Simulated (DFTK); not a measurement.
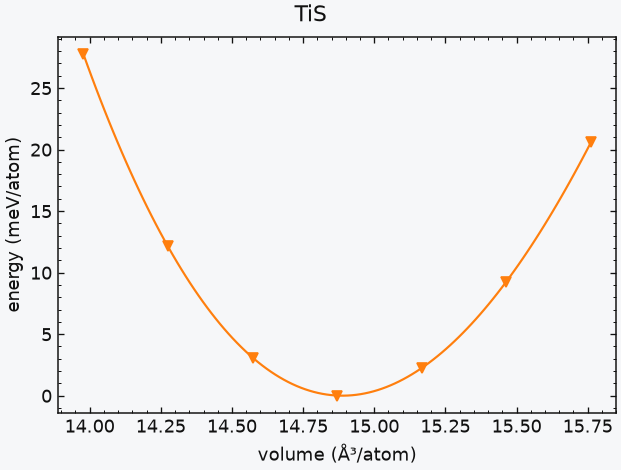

Plotted: energy against volume for TiS, space group P-6m2 (No. 187).

The given structure:
```
Ti S
1.0
     3.26717    0.00000    0.00000
    -1.63359    2.82945    0.00000
     0.00000    0.00000    3.21706
Ti S
1 1
Cartesian
  1.6336 0.9432 0.0000
  0.0000 0.0000 1.6085
```

Calculation (DFTK 0.8.2): plane-wave DFT, no spin polarisation; energies at scaled volumes of the given cell, shape and fractions fixed, counted from the fit's minimum, third-order Birch-Murnaghan fit. Level: PBE.

- k mesh: 9×9×8
- occupations: Fermi–Dirac
- smearing width: 0.05 eV
- potentials: dojo.nc.sr.pbe.v0_4_1.standard
- wave cutoff: 1143 eV

From this curve and the settings, what does the calculation give for the pressure at the same points?

The pressure falls from 10.34 GPa at volume 13.98 Å³/atom to −7.18 GPa at 15.76 Å³/atom, and changes sign near 14.89 Å³/atom.

| volume (Å³/atom) | pressure (GPa) |
| --- | --- |
| 13.98 | 10.34 |
| 14.28 | 6.58 |
| 14.57 | 3.20 |
| 14.87 | 0.17 |
| 15.17 | −2.55 |
| 15.46 | −4.99 |
| 15.76 | −7.18 |

Caveats: shape and atomic fractions are frozen while scaling, which makes layered, chain and framework solids too stiff.

Time and hardware: the PBE equation of state behind this (2 atoms in its input) needed 22 min of wall time on one thread of Intel Xeon 6975P-C (Granite Rapids). Launch command: `julia --threads=1 run.jl`. The host was shared, so the time is rough.
